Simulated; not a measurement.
# How the atoms of BiBrO vibrate

BiBrO in the tetragonal space group P4/nmm, with a = 3.888 Å and c = 7.871 Å. Drawn are three of the zone-centre modes. The arrows give direction and relative size of each atom's displacement. Modes computed with LDA by linear response (a plane-wave cutoff of 1143 eV and 6 × 6 × 4 k-points).

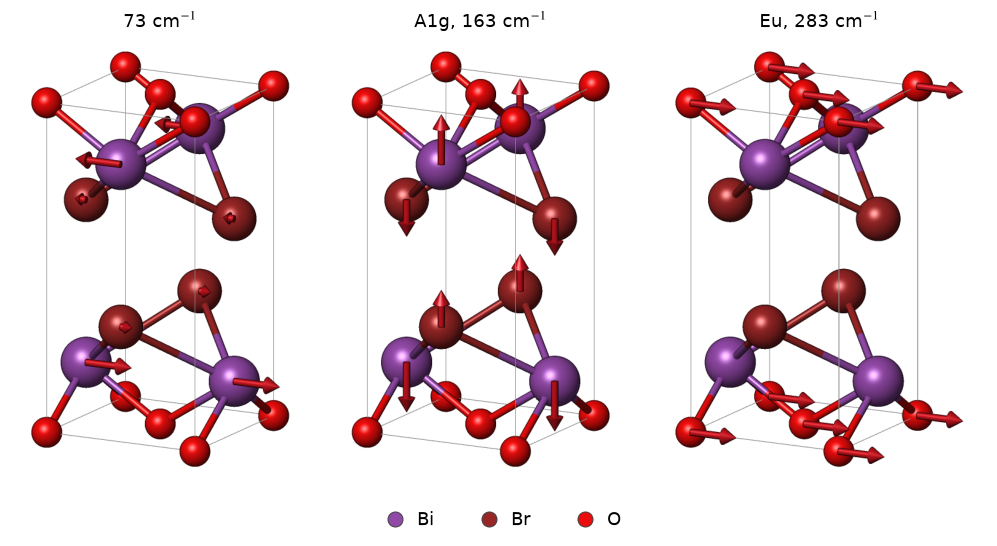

The mode at 73 cm⁻¹ is twofold, so the motion can also point elsewhere; in it Bi has 98 % of the kinetic energy. It is seen in Raman scattering. The A1g mode at 163 cm⁻¹: only Bi and Br atoms move. It is seen in Raman scattering. The Eu mode at 283 cm⁻¹ is twofold, so the motion can also point elsewhere; in it O has 95 % of the kinetic energy. It absorbs infrared light. The electric field that a polar vibration sets up near the zone centre splits off a longitudinal mode at a higher frequency, which isn't drawn here.

Run time: 6.4 min on 4 threads of Intel Xeon 6975P-C (Granite Rapids), shared host (DFPT phonons and Raman tensors, LDA, BiBrO, 6 atoms, k-mesh 6×6×4, cutoff 1142.9 eV).
